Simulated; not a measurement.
## C$_{2}$H$_{5}$AlSi: single-point calculation

System: C$_{2}$H$_{5}$AlSi.
Method: RKS PBE0-D4/def2-TZVPP.

The geometry comes from this level: PBE0-D4/def2-TZVP.

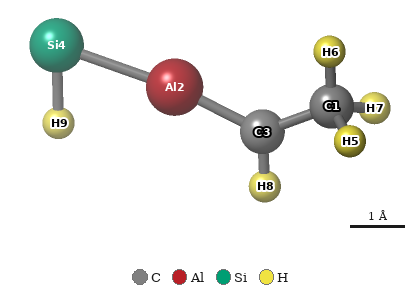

**Figure 1.** The input geometry (ball-and-stick view, seen at a tilt; atoms are numbered from 1 in the order of the input). Sticks mark near contacts.

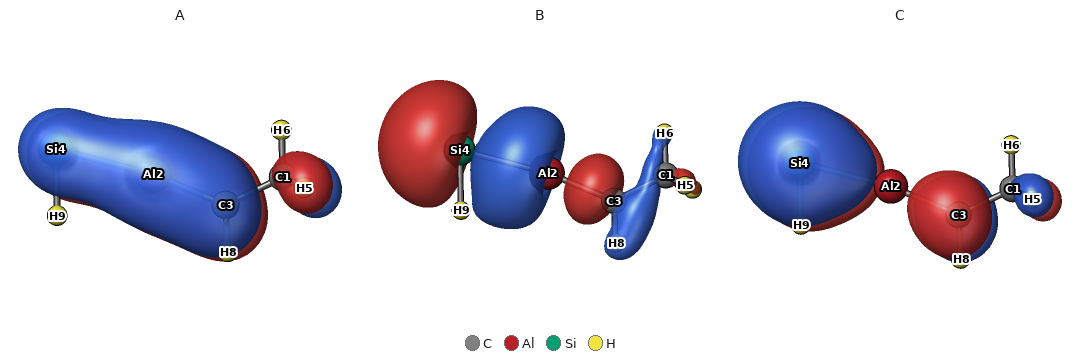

**Figure 2.** Three frontier orbitals at ±0.08 Å⁻³ᐟ² (blue and red are the two phases). B is the HOMO−1 (−6.66 eV). Its weight (Hirshfeld) is mainly on Si4 (60 %), Al2 (25 %) and C3 (10 %). A is the HOMO (−5.45 eV). Its weight (Hirshfeld) is mainly on C3 (35 %), Al2 (35 %) and Si4 (15 %). C is the LUMO (−3.43 eV). Its weight (Hirshfeld) is mainly on Si4 (55 %), C3 (20 %) and Al2 (15 %). The HOMO–LUMO gap is 2.02 eV between the orbital energies.

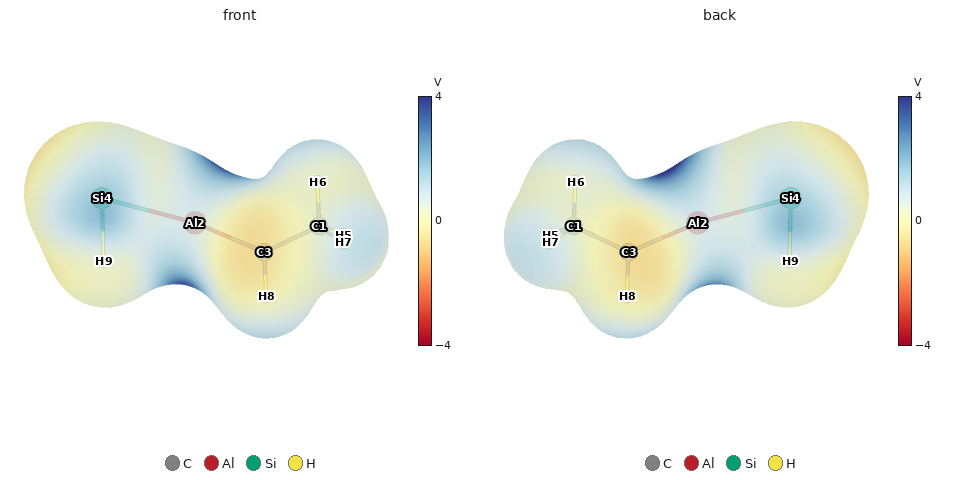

**Figure 3.** The molecular electrostatic potential painted on the density surface at 0.004 e/bohr³, seen face on and from behind; red is negative and blue positive.

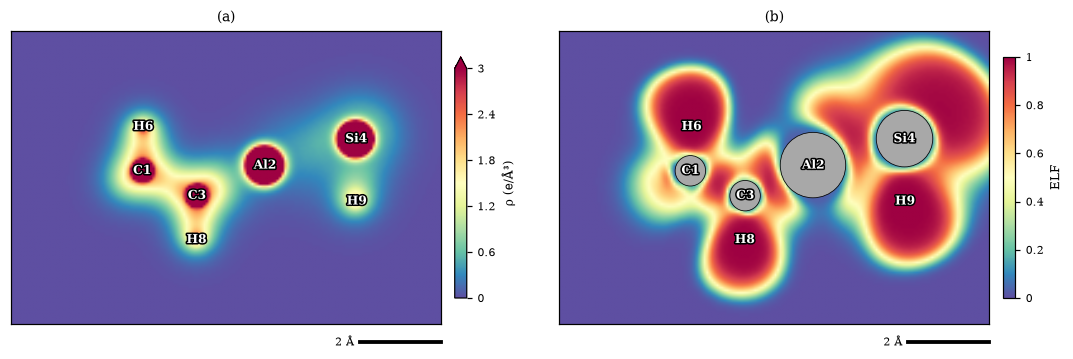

**Figure 4.** (a) total electron density; (b) electron localisation function on the plane of atoms C1, C3 and H8. Grey discs, where drawn, cover atomic cores. C–Al (1.84 Å): ρ is about 0.81 e/Å³ halfway; the ELF peaks at about 0.95 in the valence shell of C, 0.7 Å from its nucleus, and is about 0.70 at the midpoint. Al–Si (2.36 Å): ρ is about 0.48 e/Å³ halfway; the ELF peaks at about 0.90 in the valence shell of Si, 1.2 Å from its nucleus, and is about 0.90 at the midpoint. C–H (1.09 Å): ρ is about 2 e/Å³ halfway; the ELF climbs to about 1 towards the hydrogen, as it does in any bond to H (a covalent bond by its length). Si–H (1.55 Å): ρ at the midpoint is about 0.69 e/Å³; the ELF climbs to about 1 towards the hydrogen.

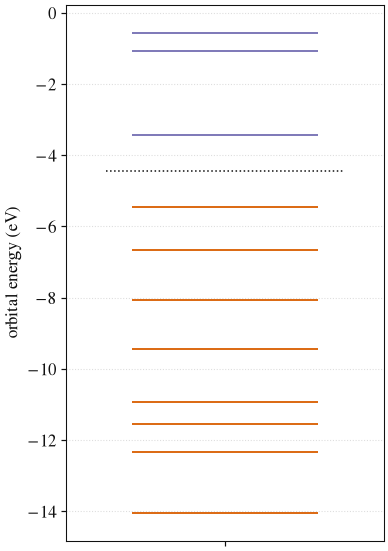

**Figure 5.** Orbital energies near the frontier; the dotted line parts filled from empty levels, and levels within 0.02 eV of each other stand side by side. Highest filled −5.45 eV, lowest empty −3.43 eV, 2.02 eV apart.

These pictures come from the run below.

## The input
```yaml
crystal:
  periodic: [false, false, false]
  atoms:
    - {symbol: C, position_ang: [-0.116512, 0.555777, -1.594349]}
    - {symbol: Al, position_ang: [-0.119836, 0.077822, 1.406726]}
    - {symbol: C, position_ang: [0.172024, -0.258469, -0.382023]}
    - {symbol: Si, position_ang: [-0.356841, 0.206383, 3.750808]}
    - {symbol: H, position_ang: [0.800921, 0.755169, -2.164821]}
    - {symbol: H, position_ang: [-0.582174, 1.518087, -1.372539]}
    - {symbol: H, position_ang: [-0.780783, 0.017267, -2.284011]}
    - {symbol: H, position_ang: [0.637918, -1.221646, -0.607426]}
    - {symbol: H, position_ang: [0.306188, -1.167542, 3.460235]}
basis:
  gaussian: {orbitals: def2-TZVPP}
hamiltonian: {xc: pbe0, dispersion: d4}
output: {orbitals: {seedname: orbitals}}
```

Launched with:
```bash
dft run in.yaml --threads 2 --pin off --events-out ev --progress --plain --max-ram 4352MiB
```

## The program's output
```
Functional definition: PBE0
  name "PBE0"
  cite "Adamo & Barone, J. Chem. Phys. 110, 6158 (1999) doi:10.1063/1.478522"
  cite "Perdew, Burke & Ernzerhof, Phys. Rev. Lett. 77, 3865 (1996) doi:10.1103/PhysRevLett.77.3865"
  parent pbe
  parameter a = 0.25
  parameter kappa = 0.804
  parameter beta = 0.06672455060314922
  exchange = (1 - a)*pbe_x(kappa = kappa, mu = beta*pi^2/3) + a*exact_x
  correlation = pbe_c(beta = beta)
1246 factors; their error is unknown
mean field evaluation 1: about -16601.8924 eV, gradient 7.5e1 eV
mean field evaluation 2: about -16447.7527 eV, gradient 1.7e2 eV
mean field evaluation 4: about -16603.3302 eV, gradient 5.3e1 eV
mean field evaluation 8: about -16618.4200 eV, gradient 2.8e-1 eV
mean field evaluation 16: about -16618.4386 eV, gradient 9.5e-4 eV
mean field -16618.43856306 eV, -610.7163528104 hartree, gradient 1.9e-5 eV, S^2 0.000000; 0 other end points of the search recorded, 0 dependent functions left out
reference -16618.43859637 eV, -610.7163540344 hartree; 22, 22 occupied and 194, 194 virtual orbitals, 1246 factors
Total energy: -16618.60172460 eV, -610.7223488863 hartree
```

## Results in brief

- outcome: converged
- total energy: −16618.6017 eV
- mean-field energy: −16618.4386 eV
- dispersion energy: −0.1631 eV
- SCF solution under orbital rotations: stable
- HOMO: −5.45 eV
- LUMO: −3.43 eV
- hardware: 2 threads of Intel Xeon @ 2.50GHz, 11 GiB of memory available, shared host
- wall time: 4 s (CPU time 7.6 s)
- peak memory: 0.46 GiB
